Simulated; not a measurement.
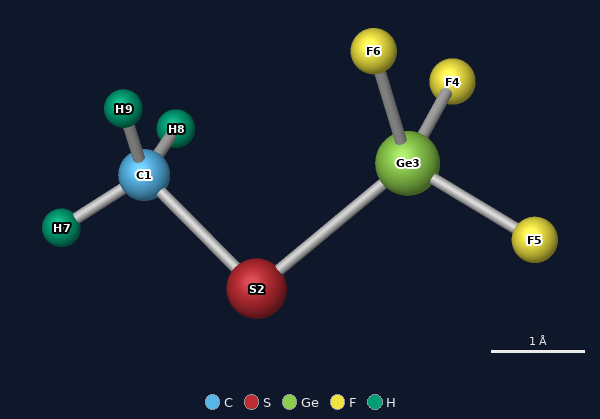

The input geometry (ball-and-stick view, seen at a tilt; atoms are numbered from 1 in the order of the input). Sticks mark near contacts. Bond lengths as drawn: C–H 1.09 Å, C–S 1.82 Å, F–Ge 1.71 Å and Ge–S 2.16 Å.

**CH3F3GeS: molecular dynamics (part 1 of 2)**

CH3F3GeS, computed with RKS BLYP-d3bj/def2-SVP.

The geometry comes from this level: PBE0-D4/def2-TZVP. Figures and captions count atoms from 1; the log counts them from 0 in places.

## Input
```yaml
crystal:
  periodic: [false, false, false]
  atoms:
    - {symbol: C, position_ang: [-0.093021, -1.230945, 0.966228]}
    - {symbol: S, position_ang: [1.329514, -0.414074, 0.171217]}
    - {symbol: Ge, position_ang: [0.234081, 1.109710, -0.896789]}
    - {symbol: F, position_ang: [-0.922106, 0.480827, -1.993061]}
    - {symbol: F, position_ang: [1.281478, 2.113117, -1.795715]}
    - {symbol: F, position_ang: [-0.688488, 2.131573, 0.122411]}
    - {symbol: H, position_ang: [0.335359, -2.043681, 1.551619]}
    - {symbol: H, position_ang: [-0.772770, -1.645254, 0.224147]}
    - {symbol: H, position_ang: [-0.615648, -0.547574, 1.632743]}
basis:
  gaussian: {orbitals: def2-SVP}
hamiltonian: {xc: {name: BLYP}, dispersion: d3bj}
md: {timestep: 0.5 fs, n_steps: 20, ensemble: nvt_nose_hoover, temperature: 700, initial_velocities: maxwell_boltzmann, seed: 93}
```

Launch command:
```bash
dft run in.yaml --threads 4 --pin off --events-out ev --progress --plain --max-ram 11315MiB
```

## Output
```
Functional definition: BLYP
  name "BLYP"
  cite "Becke, Phys. Rev. A 38, 3098 (1988) doi:10.1103/PhysRevA.38.3098"
  cite "Lee, Yang & Parr, Phys. Rev. B 37, 785 (1988) doi:10.1103/PhysRevB.37.785"
  parameter beta = 0.0042
  parameter a = 0.04918
  parameter b = 0.132
  parameter c = 0.2533
  parameter d = 0.349
  exchange = b88_x(beta = beta)
  correlation = lyp_c(a = a, b = b, c = c, d = d)
1332 factors; their error is unknown
mean field evaluation 1: about -76565.3236 eV, gradient 7.7e1 eV
mean field evaluation 2: about -76532.1697 eV, gradient 1.6e2 eV
mean field evaluation 4: about -76575.9287 eV, gradient 8.6e0 eV
mean field evaluation 8: about -76576.0968 eV, gradient 2.2e-1 eV
mean field evaluation 16: about -76576.0084 eV, gradient 6.3e-4 eV
mean field -76576.00841899 eV, -2814.1164043152 hartree, gradient 6.9e-5 eV, S^2 0.000000; 0 other end points of the search recorded, 0 dependent functions left out
the calculation of the forces begins
reference -76576.00873374 eV, -2814.1164158819 hartree; 42, 42 occupied and 79, 79 virtual orbitals, 1332 factors
md step     0: t =     0.00 fs  T =   700.0 K  F+E_penalty+E_count = -76576.45336887 eV  E_kin = 0.633374 eV  conserved = -76575.81999488 eV  (28 SCF iters)
these checks for a lower state are left out or cut short: starts, cluster_reference, orbital_swaps, neighbouring_geometries, increment
1332 factors; their error is unknown
mean field -76576.00574824 eV, -2814.1163061669 hartree, gradient 1.1e-5 eV, S^2 0.000000; 0 other end points of the search recorded, 0 dependent functions left out
[... from here on the field's lines of each further geometry are left out, up to the last ...]
md step     1: t =     0.50 fs  T =   697.4 K  F+E_penalty+E_count = -76576.45052557 eV  E_kin = 0.631015 eV  conserved = -76575.81951099 eV  (31 SCF iters)
md step     2: t =     1.00 fs  T =   657.5 K  F+E_penalty+E_count = -76576.41337582 eV  E_kin = 0.594944 eV  conserved = -76575.81843241 eV  (31 SCF iters)
md step     3: t =     1.50 fs  T =   597.2 K  F+E_penalty+E_count = -76576.35758167 eV  E_kin = 0.540336 eV  conserved = -76575.81724835 eV  (31 SCF iters)
md step     4: t =     2.00 fs  T =   535.5 K  F+E_penalty+E_count = -76576.30089314 eV  E_kin = 0.484527 eV  conserved = -76575.81637435 eV  (31 SCF iters)
md step     5: t =     2.50 fs  T =   487.1 K  F+E_penalty+E_count = -76576.25671111 eV  E_kin = 0.440731 eV  conserved = -76575.81599908 eV  (31 SCF iters)
md step     6: t =     3.00 fs  T =   458.7 K  F+E_penalty+E_count = -76576.23101910 eV  E_kin = 0.415002 eV  conserved = -76575.81605196 eV  (31 SCF iters)
md step     7: t =     3.50 fs  T =   449.7 K  F+E_penalty+E_count = -76576.22318078 eV  E_kin = 0.406911 eV  conserved = -76575.81632673 eV  (31 SCF iters)
md step     8: t =     4.00 fs  T =   455.7 K  F+E_penalty+E_count = -76576.22889070 eV  E_kin = 0.412330 eV  conserved = -76575.81664748 eV  (31 SCF iters)
md step     9: t =     4.50 fs  T =   470.8 K  F+E_penalty+E_count = -76576.24283727 eV  E_kin = 0.426004 eV  conserved = -76575.81695818 eV  (31 SCF iters)
md step    10: t =     5.00 fs  T =   489.2 K  F+E_penalty+E_count = -76576.25972531 eV  E_kin = 0.442600 eV  conserved = -76575.81729614 eV  (31 SCF iters)
md step    11: t =     5.50 fs  T =   504.5 K  F+E_penalty+E_count = -76576.27395694 eV  E_kin = 0.456476 eV  conserved = -76575.81770694 eV  (31 SCF iters)
md step    12: t =     6.00 fs  T =   509.8 K  F+E_penalty+E_count = -76576.27918579 eV  E_kin = 0.461315 eV  conserved = -76575.81815882 eV  (31 SCF iters)
md step    13: t =     6.50 fs  T =   498.3 K  F+E_penalty+E_count = -76576.26900040 eV  E_kin = 0.450863 eV  conserved = -76575.81849286 eV  (31 SCF iters)
md step    14: t =     7.00 fs  T =   465.8 K  F+E_penalty+E_count = -76576.23944250 eV  E_kin = 0.421429 eV  conserved = -76575.81844087 eV  (31 SCF iters)
md step    15: t =     7.50 fs  T =   415.2 K  F+E_penalty+E_count = -76576.19293205 eV  E_kin = 0.375660 eV  conserved = -76575.81777148 eV  (31 SCF iters)
md step    16: t =     8.00 fs  T =   359.5 K  F+E_penalty+E_count = -76576.14128115 eV  E_kin = 0.325289 eV  conserved = -76575.81656180 eV  (31 SCF iters)
md step    17: t =     8.50 fs  T =   319.5 K  F+E_penalty+E_count = -76576.10388157 eV  E_kin = 0.289131 eV  conserved = -76575.81538958 eV  (31 SCF iters)
md step    18: t =     9.00 fs  T =   314.3 K  F+E_penalty+E_count = -76576.09875227 eV  E_kin = 0.284391 eV  conserved = -76575.81507313 eV  (32 SCF iters)
md step    19: t =     9.50 fs  T =   348.6 K  F+E_penalty+E_count = -76576.13058351 eV  E_kin = 0.315390 eV  conserved = -76575.81598931 eV  (32 SCF iters)
the calculation of the forces begins
reference -76575.74324964 eV, -2814.1066595213 hartree; 42, 42 occupied and 79, 79 virtual orbitals, 1332 factors
1332 factors; their error is unknown
mean field evaluation 192: about -76575.8312 eV, gradient 3.1e-1 eV
mean field -76575.74293611 eV, -2814.1066479992 hartree, gradient 1.0e-5 eV, S^2 0.000000; 1 other end points of the search recorded, 0 dependent functions left out
the calculation of the forces begins
reference -76575.74324964 eV, -2814.1066595213 hartree; 42, 42 occupied and 79, 79 virtual orbitals, 1332 factors
md step    20: t =    10.00 fs  T =   407.5 K  F+E_penalty+E_count = -76576.18546501 eV  E_kin = 0.368703 eV  conserved = -76575.81766192 eV  (32 SCF iters)
```

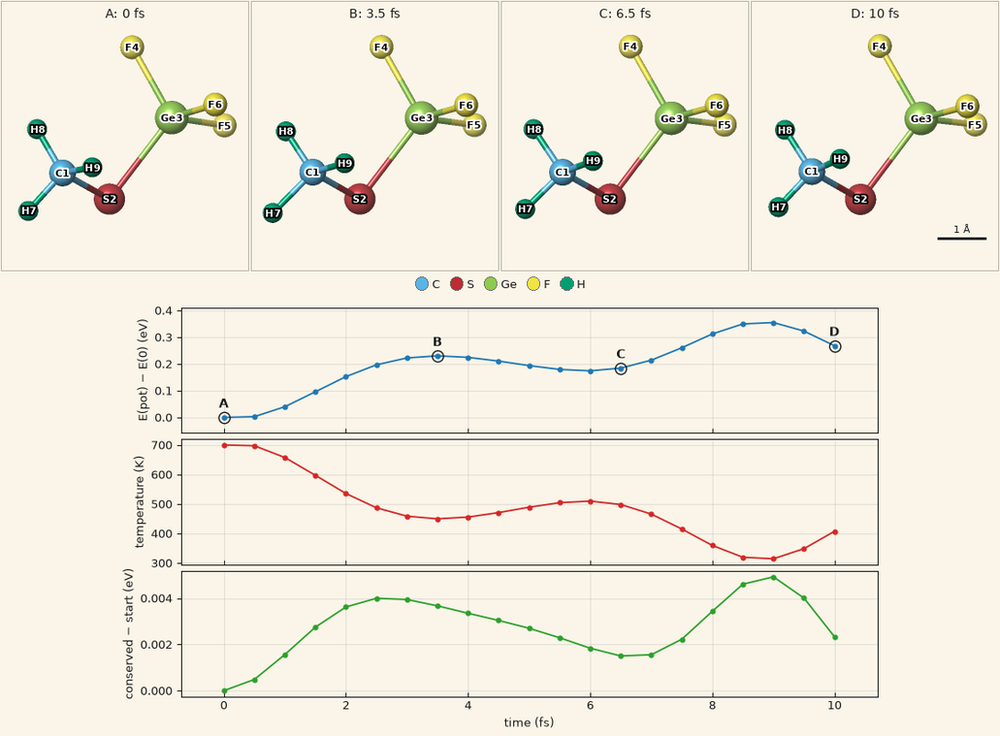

Frames of the molecular dynamics (ball-and-stick, seen at a tilt) above the curves, on which the letters mark them. The trajectory kept here has 21 frames over 10 fs. The temperature starts at 700 K, ranges from 314 to 700 K and averages 421 K over the second half. The potential energy ends 0.268 eV above its first value. The conserved quantity stays within 0.0049 eV. After an unweighted best fit of the last frame on the first, the root-mean-square displacement is 0.08 Å, and F6 has moved furthest (0.13 Å).

```
Total energy: -76576.18577855 eV, -2814.1229221586 hartree
Atom 0 at    -0.150648    -1.240709     0.980198 Å, force    -0.312822     0.737703    -3.151069 eV/Å
Atom 1 at     1.331313    -0.392267     0.176758 Å, force     0.661151    -0.773846     0.853851 eV/Å
Atom 2 at     0.266339     1.096559    -0.919306 Å, force    -3.063517     0.801812     1.534950 eV/Å
Atom 3 at    -0.958006     0.438041    -2.005352 Å, force     0.318829     0.194365     0.224405 eV/Å
Atom 4 at     1.261937     2.133576    -1.799225 Å, force     1.026430     1.002787    -0.961336 eV/Å
Atom 5 at    -0.713971     2.176959     0.218634 Å, force     1.028648    -1.206866    -1.308136 eV/Å
Atom 6 at     0.253387    -2.031060     1.516508 Å, force     1.050845    -1.749520     1.703754 eV/Å
Atom 7 at    -0.699777    -1.697841     0.125711 Å, force    -0.180409     0.189373     0.331312 eV/Å
Atom 8 at    -0.776281    -0.571912     1.530302 Å, force    -0.529155     0.804192     0.772270 eV/Å
Dipole moment:     0.105313    -0.616216     0.339810 e Å
```

## Trajectory as extended XYZ (Å, eV, eV/Å), 21 frames, from step=0 to step=20
```
9
Properties=species:S:1:pos:R:3:forces:R:3 step=0 time_fs=0.0 energy=-76576.45337 temperature=700.0
C    -0.0930   -1.2309    0.9662   -0.0961  -0.0782   0.0715
S     1.3295   -0.4141    0.1712    1.0134  -0.2149   0.0552
Ge    0.2341    1.1097   -0.8968    0.2277  -0.2951   0.2051
F    -0.9221    0.4808   -1.9931   -0.7331  -0.4110  -0.6858
F     1.2815    2.1131   -1.7957    0.6827   0.6423  -0.5763
F    -0.6885    2.1316    0.1224   -0.5844   0.6360   0.6555
H     0.3354   -2.0437    1.5516    0.1829  -0.4166   0.3047
H    -0.7728   -1.6453    0.2241   -0.3857  -0.2061  -0.3682
H    -0.6156   -0.5476    1.6327   -0.3073   0.3435   0.3384
9
Properties=species:S:1:pos:R:3:forces:R:3 step=1 time_fs=0.5 energy=-76576.45053 temperature=697.4
C    -0.0968   -1.2299    0.9653    0.4487  -0.2796   1.0223
S     1.3289   -0.4127    0.1712    1.0178  -0.2489   0.1026
Ge    0.2361    1.1090   -0.8982   -0.0306  -0.2207   0.3580
F    -0.9234    0.4789   -1.9932   -0.6913  -0.3845  -0.6466
F     1.2793    2.1130   -1.7948    0.7511   0.7098  -0.6401
F    -0.6900    2.1341    0.1275   -0.4573   0.4909   0.5101
H     0.3431   -2.0694    1.5552   -0.1674   0.2931  -0.0791
H    -0.7532   -1.6466    0.2261   -0.7709  -0.3882  -0.7484
H    -0.6301   -0.5360    1.6323   -0.1001   0.0281   0.1211
9
Properties=species:S:1:pos:R:3:forces:R:3 step=2 time_fs=1.0 energy=-76576.41338 temperature=657.5
C    -0.1006   -1.2289    0.9647    0.8848  -0.4000   1.8245
S     1.3284   -0.4113    0.1712    1.0197  -0.2844   0.1531
Ge    0.2382    1.1083   -0.8997   -0.2859  -0.1503   0.5037
F    -0.9249    0.4770   -1.9935   -0.6464  -0.3566  -0.6050
F     1.2772    2.1129   -1.7940    0.8169   0.7750  -0.7017
F    -0.6915    2.1367    0.1326   -0.3337   0.3499   0.3681
H     0.3504   -2.0945    1.5586   -0.4572   0.8890  -0.3779
H    -0.7355   -1.6488    0.2262   -1.0973  -0.5491  -1.0777
H    -0.6449   -0.5244    1.6321    0.0990  -0.2735  -0.0871
9
Properties=species:S:1:pos:R:3:forces:R:3 step=3 time_fs=1.5 energy=-76576.35758 temperature=597.2
C    -0.1041   -1.2280    0.9644    1.1730  -0.4815   2.4006
S     1.3279   -0.4099    0.1712    1.0200  -0.3202   0.2056
Ge    0.2402    1.1076   -0.9011   -0.5366  -0.0840   0.6415
F    -0.9264    0.4750   -1.9938   -0.5985  -0.3274  -0.5613
F     1.2751    2.1129   -1.7932    0.8795   0.8375  -0.7606
F    -0.6930    2.1393    0.1378   -0.2141   0.2137   0.2302
H     0.3566   -2.1174    1.5611   -0.6800   1.3579  -0.5894
H    -0.7204   -1.6524    0.2237   -1.3192  -0.6549  -1.2978
H    -0.6594   -0.5134    1.6317    0.2760  -0.5410  -0.2689
9
Properties=species:S:1:pos:R:3:forces:R:3 step=4 time_fs=2.0 energy=-76576.30089 temperature=535.5
C    -0.1074   -1.2272    0.9645    1.2939  -0.5734   2.7031
S     1.3275   -0.4086    0.1713    1.0191  -0.3548   0.2592
Ge    0.2422    1.1069   -0.9025   -0.7809  -0.0219   0.7711
F    -0.9280    0.4730   -1.9942   -0.5482  -0.2971  -0.5160
F     1.2733    2.1130   -1.7926    0.9381   0.8965  -0.8162
F    -0.6946    2.1420    0.1430   -0.0993   0.0828   0.0968
H     0.3612   -2.1370    1.5622   -0.8397   1.7061  -0.7226
H    -0.7085   -1.6575    0.2182   -1.4056  -0.6765  -1.3620
H    -0.6732   -0.5038    1.6307    0.4225  -0.7616  -0.4135
9
Properties=species:S:1:pos:R:3:forces:R:3 step=5 time_fs=2.5 energy=-76576.25671 temperature=487.1
C    -0.1105   -1.2265    0.9653    1.2547  -0.7098   2.7215
S     1.3272   -0.4073    0.1713    1.0172  -0.3874   0.3128
Ge    0.2442    1.1062   -0.9038   -1.0172   0.0359   0.8919
F    -0.9296    0.4709   -1.9947   -0.4957  -0.2659  -0.4693
F     1.2715    2.1133   -1.7920    0.9924   0.9515  -0.8681
F    -0.6962    2.1446    0.1482    0.0106  -0.0424  -0.0315
H     0.3638   -2.1526    1.5616   -0.9439   1.9471  -0.7899
H    -0.7000   -1.6643    0.2094   -1.3520  -0.6008  -1.2522
H    -0.6860   -0.4959    1.6287    0.5340  -0.9282  -0.5152
```

The run behind this (9 atoms in its input) needed 27 s of wall time on 4 threads of Arm Neoverse V2. The host was shared with other jobs. The program was a development build.
